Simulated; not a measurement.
# Neighbours in LuBrO, shell by shell

LuBrO (space group P4/nmm, No. 129); a = 3.684 Å and c = 8.124 Å. This is the relaxed structure, by LDA.

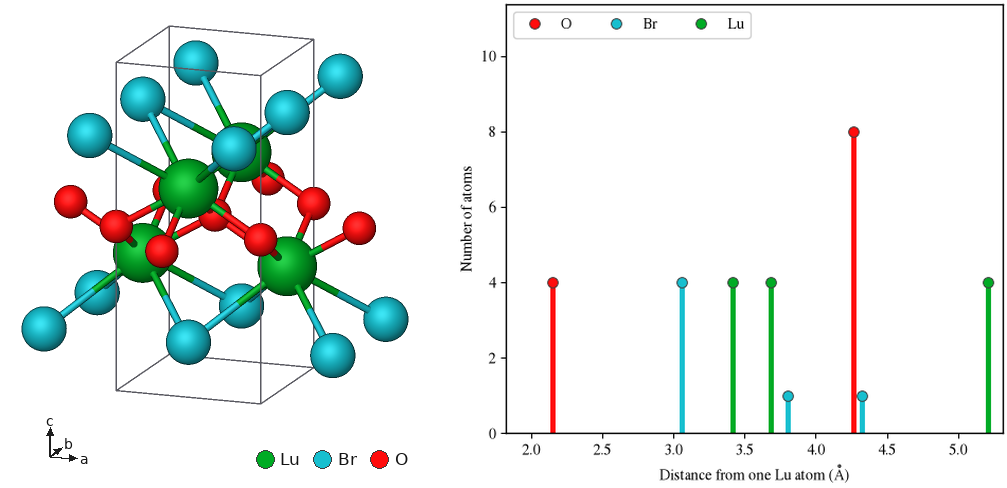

Counting outward from one Lu, the atoms come in shells: 4 O at 2.15 Å, 4 Br at 3.06 Å, 4 Lu at 3.41 Å and 4 Lu at 3.68 Å. A pair distribution function has its peaks at these distances, each broadened by the atoms' motion. The nearest other Lu atoms lie 3.41 Å away, 1.59 times as far as the first shell.

| distance (Å) | element | atoms |
| --- | --- | --- |
| 2.147 | O | 4 |
| 3.056 | Br | 4 |
| 3.414 | Lu | 4 |
| 3.684 | Lu | 4 |
| 3.803 | Br | 1 |
| 4.264 | O | 8 |
| 4.321 | Br | 1 |
| 5.210 | Lu | 4 |

Run time: 3.6 min on 4 threads of Arm Neoverse V2, shared host (cell relaxation, LDA, spin-orbit, LuBrO, 6 atoms, k-mesh 6×6×4, cutoff 420 eV).
